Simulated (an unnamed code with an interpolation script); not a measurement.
# What G₀W₀ does to the density of states of Ba₂CaMoO₆

Ba₂CaMoO₆ (space group Fm3̄m, No. 225), a = 8.380 Å. LDA levels and G₀W₀ quasiparticle levels, both computed with an electronic-structure code and interpolated to a dense mesh through Wannier functions; each level is drawn as a Gaussian (σ = 0.21 eV), and only the bands next to the gap are shown, the empty ones as far up as the interpolation can be trusted.

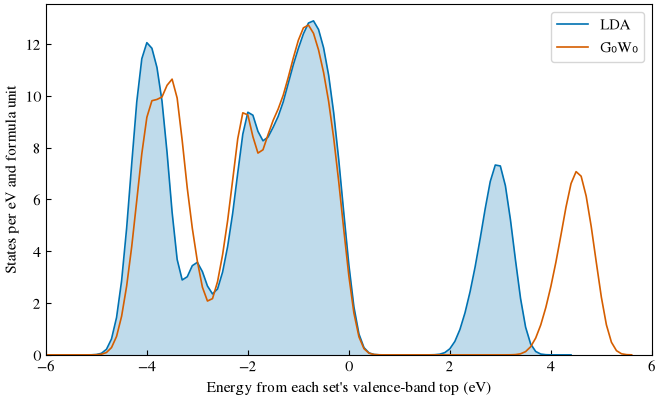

The quasiparticle correction widens the gap from 2.14 to 3.71 eV. The filled bands in the plot are 4.54 eV wide in LDA and 4.62 eV in G₀W₀. Basis and mesh are finite, so the G₀W₀ gap isn't fully converged. It also depends on the LDA levels that it starts from.

Wall times in the study that this comes from, which may hold more runs than are used here (LDA, Ba2CaMoO6, 10 atoms, k-mesh 4×4×4, cutoff 420 eV), all on 1 × NVIDIA H100 80GB HBM3 (shared by up to 6 runs) with 2 threads of AMD EPYC 7R13 (Zen 3), shared host:

| run | empty bands | screening cutoff | frequencies | wall time |
| --- | --- | --- | --- | --- |
| SCF and Wannier overlaps | – | – | – | 24 s |
| G0W0 | 613 | 150 eV | contour deformation | 46 s |
